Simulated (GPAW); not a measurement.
# Cl K ELNES/XANES of AgCl (Pm-3m) from DFT

Aim: the near-edge shape at the Cl K edge of AgCl (Pm-3m), and what the core hole does to it.

Method: X-ray absorption from dipole matrix elements to empty bands, plane-wave PAW LDA, in GPAW 26.7.0.

### Step 1. The starting structure

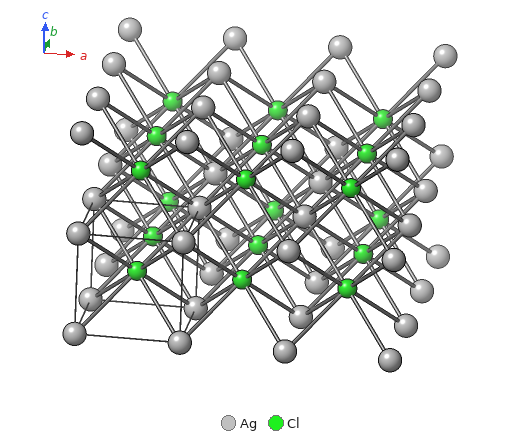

Start, viewed slightly off an axis; silver light grey, chlorine green. 3×3×2 cells are drawn. Some periodic images of atoms are drawn too.

Coordinates:

```cif
data_structure
_symmetry_space_group_name_H-M 'P 1'
_symmetry_Int_Tables_number 1
_cell_length_a 3.4340
_cell_length_b 3.4340
_cell_length_c 3.4340
_cell_angle_alpha 90.000
_cell_angle_beta 90.000
_cell_angle_gamma 90.000
_cell_volume 40.49
loop_
_atom_site_label
_atom_site_type_symbol
_atom_site_fract_x
_atom_site_fract_y
_atom_site_fract_z
_atom_site_occupancy
Ag1 Ag 0.00000 0.00000 0.00000 1
Cl2 Cl 0.50000 0.50000 0.50000 1
```

### Step 2. Ground state of the crystal

A plain self-consistent run shows whether there is a gap, which decides the set-up of the core-hole run.

scf.py

```python
import numpy as np
from ase import Atoms
from ase.parallel import parprint, paropen
from gpaw import GPAW, PW, FermiDirac, Mixer, MixerDif, setup_paths
from gpaw.test import gen
setup_paths.insert(0, '.')
gen('Cl', name='nch1s', xcname='LDA', corehole=(1, 0, 0), write_xml=True)
from gpaw.mpi import world
world.barrier()

atoms = Atoms('AgCl',
    cell=[[3.433973, 0, 0],
     [0, 3.433973, 0],
     [0, 0, 3.433973]],
    scaled_positions=[[0, 0, 0],
     [0.5, 0.5, 0.5]],
    pbc=True)
atoms.calc = calc = GPAW(legacy_gpaw=True, mode=PW(430, force_complex_dtype=True), xc='LDA', setups={1: 'nch1s'},
    kpts={'size': (7, 7, 7), 'gamma': True}, occupations=FermiDirac(0.05),
    charge=0, mixer=Mixer(0.1, 5, 50), maxiter=150,
    convergence={'density': 0.0001, 'eigenstates': 1e-6}, txt='scf.txt')
energy = atoms.get_potential_energy() + calc.get_reference_energy()
ef = calc.get_fermi_level()
out = dict(energy=energy, fermi=ef, forces=atoms.get_forces().tolist())
parprint(f'all-electron energy {energy:.4f} eV, Fermi level {ef:.4f} eV')
ev = np.array([[calc.get_eigenvalues(k, s) for k in range(len(calc.get_ibz_k_points()))] for s in range(calc.get_number_of_spins())])
out['homo'], out['lumo'], out['counts'] = ev[ev < ef].max(), ev[ev > ef].min(), sorted(set((ev < ef).sum((0, 2)).tolist()))
out['filled'] = (ev[:, 0] < ef).sum(1).tolist()
import json
with paropen('out.json', 'w') as f:
    json.dump(out, f)
```

Started as:

```
$ OMP_NUM_THREADS=1 mpirun -n 2 gpaw python scf.py
```

Numbers of over 12 decimals in the logs are rounded to 6 here.

Output:

```text
Input parameters:
  convergence: {density: 0.0001,
                eigenstates: 1e-06}
  kpts: {gamma: True,
         size: (7, 7, 7)}
  maxiter: 150
  mixer: {backend: pulay,
          beta: 0.1,
          method: separate,
          nmaxold: 5,
          weight: 50}
  mode: {ecut: 430.0,
         force_complex_dtype: True,
         name: pw}
  occupations: {fixmagmom: False,
                name: fermi-dirac,
                width: 0.05}
  setups: {1: nch1s}

Initialize ...

[... PAW data sets ...]

Reference energy: -156983.661891  # eV

Spin-paired calculation

[... convergence settings ...]
Symmetries present (total): 48
  [... symmetry matrices ...]

343 k-points: 7 x 7 x 7 Monkhorst-Pack grid
20 k-points in the irreducible part of the Brillouin zone
       k-points in crystal coordinates                weights
   0:     0.00000000    0.00000000    0.00000000          1/343
   1:     0.14285714    0.00000000    0.00000000          6/343
   2:     0.14285714    0.14285714    0.00000000         12/343
   3:     0.14285714    0.14285714    0.14285714          8/343
   4:     0.28571429    0.00000000    0.00000000          6/343
   5:     0.28571429    0.14285714    0.00000000         24/343
   6:     0.28571429    0.14285714    0.14285714         24/343
   7:     0.28571429    0.28571429    0.00000000         12/343
   8:     0.28571429    0.28571429    0.14285714         24/343
   9:     0.28571429    0.28571429    0.28571429          8/343
          ...
  19:     0.42857143    0.42857143    0.42857143          8/343

Wave functions: Plane wave expansion
  Cutoff energy: 430.000 eV
  Number of coefficients (min, max): 799, 830
  Pulay-stress correction: 0.000000 eV/Ang^3 (de/decut=0.000000)
  Using FFTW library
  Wavefunction extrapolation:
    Improved wavefunction reuse through dual PAW basis

Occupation numbers: Fermi-Dirac:
  width: 0.0500  # eV

Eigensolver
   Davidson(niter=2)

Densities:
  Coarse grid: 18*18*18 grid
  Fine grid: 36*36*36 grid
  Total Charge: 0.000000

Density mixing:
  Method: separate
  Backend: pulay
  Linear mixing parameter: 0.1
  old densities: 5
  Width of damping distribution: 1.1
  Damping of long wavelength oscillations: 50

[... Hamiltonian set-up ...]
Number of atoms: 2
Number of atomic orbitals: 16
Number of bands in calculation: 16
Number of valence electrons: 24
Bands to converge: occupied

... initialized

Initializing position-dependent things.

Density initialized from atomic densities
Creating initial wave functions:
  16 bands from LCAO basis set

Positions:
   0 Ag     0.000000    0.000000    0.000000    ( 0.0000,  0.0000,  0.0000)
   1 Cl     1.716986    1.716986    1.716986    ( 0.0000,  0.0000,  0.0000)

Unit cell:
           periodic     x           y           z      points  spacing
  1. axis:    yes    3.433973    0.000000    0.000000    18     0.1908
  2. axis:    yes    0.000000    3.433973    0.000000    18     0.1908
  3. axis:    yes    0.000000    0.000000    3.433973    18     0.1908

  Lengths:   3.433973   3.433973   3.433973
  Angles:   90.000000  90.000000  90.000000

Effective grid spacing dv^(1/3) = 0.1908

iter:   1    -6.717828
iter:   2    -6.617197   -1.98  -1.54
iter:   3    -6.490205   -2.12  -1.61
iter:   4    -6.504654   -3.18  -1.83
iter:   5    -6.476251   -3.26  -1.90
iter:   6    -6.475207   -4.36  -2.72
iter:   7    -6.472535c  -3.61  -2.78
iter:   8    -6.472414c  -4.29  -3.08
iter:   9    -6.472427c  -5.70  -3.39
iter:  10    -6.472402c  -5.76  -3.31
iter:  11    -6.472399c  -7.06c -4.21c

Converged after 11 iterations.

Dipole moment: (-0.000000, -0.000000, -0.000000) |e|*Ang

Energy contributions relative to reference atoms: (reference = -156983.661891)

Kinetic:         +2.673828
Potential:       -3.168111
External:        +0.000000
XC:              -6.010068
Entropy (-ST):   -0.000451
Local:           +0.032177
SIC:             +0.000000
--------------------------
Free energy:     -6.472625
Extrapolated:    -6.472399

Showing only first 2 kpts
 Kpt  Band  Eigenvalues  Occupancy
  0    10      2.30195    2.00000
  0    11      2.30195    2.00000
  0    12      4.09855    0.32502
  0    13     13.01010    0.00000

  1    10      2.79884    2.00000
  1    11      2.79884    2.00000
  1    12      5.04821    0.00000
  1    13     12.98191    0.00000

Fermi level: 4.01657

Gap: 0.324 eV
Transition (v -> c):
  (s=0, k=10, n=11, [0.43, 0.00, 0.00]) -> (s=0, k=0, n=12, [0.00, 0.00, 0.00])
Direct/indirect transitions are different
Direct gap: 1.797 eV
Transition at: (s=0, k=0, n=11, [0.00, 0.00, 0.00])

Forces in eV/Ang:
  0 Ag    0.00000    0.00000    0.00000
  1 Cl    0.00000    0.00000    0.00000
Scalar-relativistic atomic LDA calculation for Cl (Chlorine, Z=17)
Core hole in 1s state (1s occupation: 2.0)
450 radial gridpoints.
|------------------------------------------------|
|------------------------------------------------|
[... the atom generator's iteration count ...]

Energy contributions:
-------------------------
Kinetic:     +461.711596
XC:           -26.712365
Potential:   -895.068763
-------------------------
Total:       -460.069532

state      eigenvalue         ekin         rmax
-----------------------------------------------
1s^2.0 :  -100.742161   137.761138        0.060
2s^2.0 :    -9.249220    21.499282        0.363
2p^6.0 :    -7.042117    20.643037        0.301
3s^2.0 :    -0.760282     3.449200        1.278
3p^5.0 :    -0.319739     2.486826        1.424
-----------------------------------------------
(units: Bohr and Hartree)

Generating PAW setup
Kinetic energy of the core from tauc = 443.785911
Cutoffs:
rc(s)=1.500
rc(p)=1.500
rc(d)=1.500
rc(vbar)=1.350
rc(comp)=1.500
rc(nct)=1.500

Kinetic energy of the core states: 442.379064
Charge: 0.0
Core electrons: 10.0
Valence electrons: 7.0
Pseudo-core charge: 0.174518
Shape function alpha=4.444
Pseudo-electron charge 7.502891
state    eigenvalue         norm
--------------------------------
3s(2) :    -0.760282     1.143215
*s    :     0.239718
3p(5) :    -0.319739     1.008389
*p    :     0.680261
*d    :     0.000000
--------------------------------

Diagonalizing with gridspacing h=0.050

state   all-electron     PAW
-------------------------------
3s:      -0.760282    -0.760987
3p:      -0.319739    -0.320416
*d:                    0.046341
*f:                    0.076040
-------------------------------
all-electron energy -156990.1343 eV, Fermi level 4.0166 eV
```

Wall time 3.9 s (2 MPI ranks of Arm Neoverse V2, shared host); peak memory 0.16 GiB; 7.7 s of CPU time.

The mesh shows a gap of only 0.32 eV, so the system is treated as a metal and the core electron is put at the Fermi level (neutral cell).

### Step 3. Spectrum without a core hole, Cl atom 2

This cheap baseline ignores the attraction of the hole: it shows the absorber's empty states as they are in the ground state. The data set with a hole of occupation 0 only carries the core orbital.

The absorber has 8 Ag at 2.97 Å (cubic, site symmetry m-3m).

xas.py

```python
import numpy as np
from ase import Atoms
from ase.parallel import parprint, paropen
from gpaw import GPAW, PW, FermiDirac, Mixer, MixerDif, setup_paths
from gpaw.test import gen
setup_paths.insert(0, '.')
gen('Cl', name='nch1s', xcname='LDA', corehole=(1, 0, 0), write_xml=True)
from gpaw.mpi import world
world.barrier()

atoms = Atoms('AgCl',
    cell=[[3.433973, 0, 0],
     [0, 3.433973, 0],
     [0, 0, 3.433973]],
    scaled_positions=[[0, 0, 0],
     [0.5, 0.5, 0.5]],
    pbc=True)
atoms.calc = calc = GPAW(legacy_gpaw=True, mode=PW(430, force_complex_dtype=True), xc='LDA', setups={1: 'nch1s'},
    kpts={'size': (10, 10, 10), 'gamma': True}, occupations=FermiDirac(0.1),
    charge=0, mixer=Mixer(0.1, 5, 50), maxiter=150,
    convergence={'density': 0.0001, 'eigenstates': 1e-6}, txt='scf.txt')
energy = atoms.get_potential_energy() + calc.get_reference_energy()
ef = calc.get_fermi_level()
out = dict(energy=energy, fermi=ef, forces=atoms.get_forces().tolist())
parprint(f'all-electron energy {energy:.4f} eV, Fermi level {ef:.4f} eV')
ev = np.array([[calc.get_eigenvalues(k, s) for k in range(len(calc.get_ibz_k_points()))] for s in range(calc.get_number_of_spins())])
out['homo'], out['lumo'], out['counts'] = ev[ev < ef].max(), ev[ev > ef].min(), sorted(set((ev < ef).sum((0, 2)).tolist()))
out['filled'] = (ev[:, 0] < ef).sum(1).tolist()

from ase.units import Ha
from gpaw.xas import dipole_matrix_elements
nb = int(calc.get_number_of_electrons() / 2) + 27
top = nb
nscf = calc.fixed_density(kpts={'size': (9, 9, 9), 'gamma': True},
    convergence={'eigenstates': 1.0}, txt='nscf.txt')
nscf.diagonalize_full_hamiltonian(nbands=nb)
cell = atoms.cell.array
ops = [cell.T @ U.T @ np.linalg.inv(cell.T) for U in nscf.wfs.kd.symmetry.op_scc]
E = np.arange(-25, 34, 0.1)
fwhm = np.interp(E, [4, 25], [0.9, 3.5])
Y, X, zero, highest = 0, 0, 1e9, 1e9
for spin in range(nscf.get_number_of_spins()):
    wfs = nscf.wfs
    A = dipole_matrix_elements(wfs.setups[1])
    eps = np.zeros((wfs.kd.nibzkpts, nb))
    d = np.zeros((3, A.shape[1], wfs.kd.nibzkpts, nb), complex)
    for kpt in wfs.kpt_u:
        if kpt.s == spin and 1 in kpt.P_ani:
            eps[kpt.k] = kpt.eps_n * Ha
            d[:, :, kpt.k] = (kpt.weight * wfs.nspins / 2) ** 0.5 * np.inner(A, kpt.P_ani[1])
    world.sum(eps)
    world.sum(d)
    T = np.einsum('amkn,bmkn->abkn', d, d.conj()).real
    T = sum(np.einsum('ai,ijkn,bj->abkn', R, T, R) for R in ops) / len(ops)
    empty = eps > ef
    zero, highest = min(zero, eps[empty].min()), min(highest, eps[:, top - 1].min())
    lines = [(eps, T, empty)] if spin == 0 else lines + [(eps, T, empty)]
for eps, T, empty in lines:
    f = np.einsum('aakn->akn', T).reshape(3, -1)
    x = eps.ravel() - zero
    w = np.interp(x, E, fwhm) / 2.35482
    g = np.exp(-0.5 * ((E[:, None] - x) / w) ** 2) / (w * (2 * np.pi) ** 0.5)
    Y = Y + (f * empty.ravel()) @ g.T
    X = X + (f * ~empty.ravel()) @ g.T
out.update(E=E.round(2).tolist(), xas=Y.tolist(), xes=X.tolist(), zero=zero, valid=highest - zero, nk=len(eps), nb=nb)
for i in range(0, len(E), 10):
    parprint(f'{E[i]:7.2f}', *(f'{v:10.3e}' for v in Y[:, i]))
import json
with paropen('out.json', 'w') as f:
    json.dump(out, f)
```

Started as:

```
$ OMP_NUM_THREADS=1 mpirun -n 2 gpaw python xas.py
```

Output:

```text
Input parameters:
  convergence: {density: 0.0001,
                eigenstates: 1e-06}
  kpts: {gamma: True,
         size: (10, 10, 10)}
  maxiter: 150
  mixer: {backend: pulay,
          beta: 0.1,
          method: separate,
          nmaxold: 5,
          weight: 50}
  mode: {ecut: 430.0,
         force_complex_dtype: True,
         name: pw}
  occupations: {fixmagmom: False,
                name: fermi-dirac,
[...]
*p    :     0.680261
*d    :     0.000000
--------------------------------

Diagonalizing with gridspacing h=0.050

state   all-electron     PAW
-------------------------------
3s:      -0.760282    -0.760987
3p:      -0.319739    -0.320416
*d:                    0.046341
*f:                    0.076040
-------------------------------
all-electron energy -156990.1350 eV, Fermi level 4.2627 eV
[...]
32.00  1.841e-06  1.841e-06  1.841e-06
  33.00  1.869e-06  1.869e-06  1.869e-06
[key lines of the parts left out:]
Converged after 11 iterations.
Dipole moment: (-0.000000, -0.000000, -0.000000) |e|*Ang
Free energy:     -6.473902
Fermi level: 4.26272
```

The job ended after 28 s (2 MPI ranks; peak memory 0.26 GiB; 55 s of CPU time).

The Cl K spectrum, Cl atom 2, no core hole (energy from the lowest empty level; intensity scaled to a mean of 1 over the first 20 eV):

```
E (eV)  intensity
  -2.0       0.00
  -0.5       0.01
   1.0       0.26
   2.5       2.85
   4.0       0.31
   5.5       1.21
   7.0       1.41
   8.5       1.22
  10.0       1.14
  11.5       0.85
  13.0       0.81
  14.5       0.75
  16.0       0.60
  17.5       0.72
  19.0       1.11
  20.5       1.38
  22.0       1.40
  23.5       1.41
  25.0       1.32
  26.5       1.13
  28.0       0.98
  29.5       0.92
  31.0       0.92
```

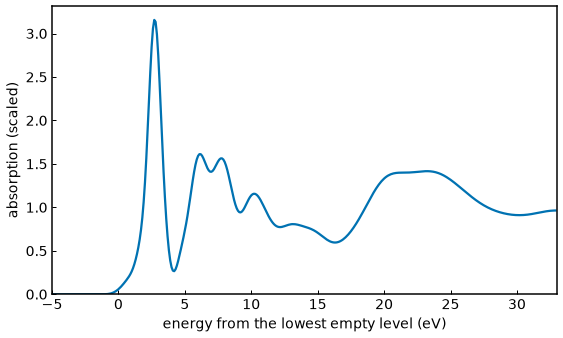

The Cl K edge, Cl atom 2, no core hole: main maxima at 2.7, 6.1 and 7.8 eV.

Main maxima below 24 eV (height): 2.7 eV (3.16), 6.1 eV (1.61), 7.8 eV (1.56), 10.2 eV (1.16) and 23.2 eV (1.42). A K edge sees empty p states on the absorber.

The same matrix elements for filled bands give the Cl K emission of Cl atom 2 (ground-state approximation; energy from the lowest empty level, largest value 1):

```
E (eV)  emission
 -24.0      0.00
 -22.5      0.00
 -21.0      0.00
 -19.5      0.00
 -18.0      0.00
 -16.5      0.00
 -15.0      0.00
 -13.5      0.00
 -12.0      0.00
 -10.5      0.00
  -9.0      0.00
  -7.5      0.00
  -6.0      0.10
  -4.5      0.73
  -3.0      0.37
  -1.5      0.97
   0.0      0.01
   1.5      0.00
   3.0      0.00
```

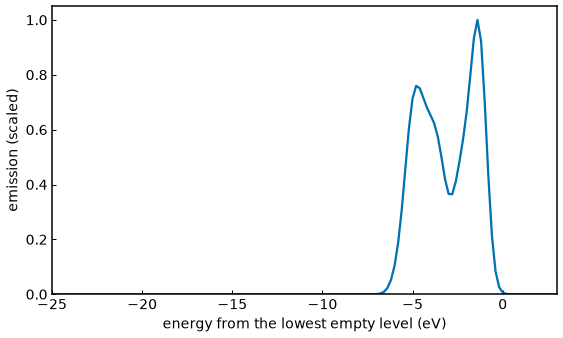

X-ray emission from the filled bands.

Emission maxima: -4.8 eV (0.76) and -1.4 eV (1.00).

### Step 4. Reference energy of the supercell

The photon energy needs a difference of total energies, so the cell and mesh of the coming hole run are first run without a hole.

Edit scf.py of step 2 so:

```diff
@@ -10,11 +10,17 @@
 
-atoms = Atoms('AgCl',
-    cell=[[3.433973, 0, 0],
-     [0, 3.433973, 0],
-     [0, 0, 3.433973]],
+atoms = Atoms('Ag4Cl4',
+    cell=[[3.433973, 3.433973, 3.433973],
+     [-3.433973, 3.433973, -3.433973],
+     [-3.433973, -3.433973, 3.433973]],
     scaled_positions=[[0, 0, 0],
-     [0.5, 0.5, 0.5]],
+     [0, 0.5, 0.5],
+     [0.5, 0, 0.5],
+     [0.5, 0.5, 0],
+     [0.5, 0, 0],
+     [0.5, 0.5, 0.5],
+     [0, 0, 0.5],
+     [0, 0.5, 0]],
     pbc=True)
-atoms.calc = calc = GPAW(legacy_gpaw=True, mode=PW(430, force_complex_dtype=True), xc='LDA', setups={1: 'nch1s'},
-    kpts={'size': (7, 7, 7), 'gamma': True}, occupations=FermiDirac(0.05),
+atoms.calc = calc = GPAW(legacy_gpaw=True, mode=PW(430, force_complex_dtype=True), xc='LDA', setups={4: 'nch1s'},
+    kpts={'size': (5, 5, 5), 'gamma': True}, occupations=FermiDirac(0.1),
     charge=0, mixer=Mixer(0.1, 5, 50), maxiter=150,
```

Started as:

```
$ OMP_NUM_THREADS=1 mpirun -n 2 gpaw python scf.py
```

Output:

```text
Input parameters:
  convergence: {density: 0.0001,
                eigenstates: 1e-06}
  kpts: {gamma: True,
         size: (5, 5, 5)}
  maxiter: 150
  mixer: {backend: pulay,
          beta: 0.1,
          method: separate,
          nmaxold: 5,
          weight: 50}
  mode: {ecut: 430.0,
         force_complex_dtype: True,
         name: pw}
  occupations: {fixmagmom: False,
                name: fermi-dirac,
[...]
3s(2) :    -0.760282     1.143215
*s    :     0.239718
3p(5) :    -0.319739     1.008389
*p    :     0.680261
*d    :     0.000000
--------------------------------

Diagonalizing with gridspacing h=0.050

state   all-electron     PAW
-------------------------------
3s:      -0.760282    -0.760987
3p:      -0.319739    -0.320416
*d:                    0.046341
*f:                    0.076040
-------------------------------
all-electron energy -627960.5398 eV, Fermi level 4.2110 eV
[key lines of the parts left out:]
Converged after 11 iterations.
Dipole moment: (0.000000, 0.000000, 0.000000) |e|*Ang
Free energy:    -25.896809
Fermi level: 4.21100
```

Run time: 35 s. Hardware: 2 MPI ranks; peak memory 0.26 GiB.

Reference energy: -627960.540 eV with the cores included.

(Continued in part 2 of 3.)

[Banner, clock and machine lines of the logs are left out without a mark of their own.]

[Logs are printed without paths, hosts, clocks, repeated set-up lines and the standing remarks that a program may print on its own settings, such as how far it seeks lower states.]

[Hosts, paths, dates, database ids (printed as entryN), source tags and the programs' standing remarks are cut or masked in the printed files.]

[Lists of maxima count a maximum above −3 eV only where it reaches 4 % of the highest in the window and stands out from its surroundings by 2 % of it (1.5 % where it reaches 55 %); shoulders and weaker maxima are passed over, and of the rest the first, up to two pre-edge ones and the few strongest are named.]
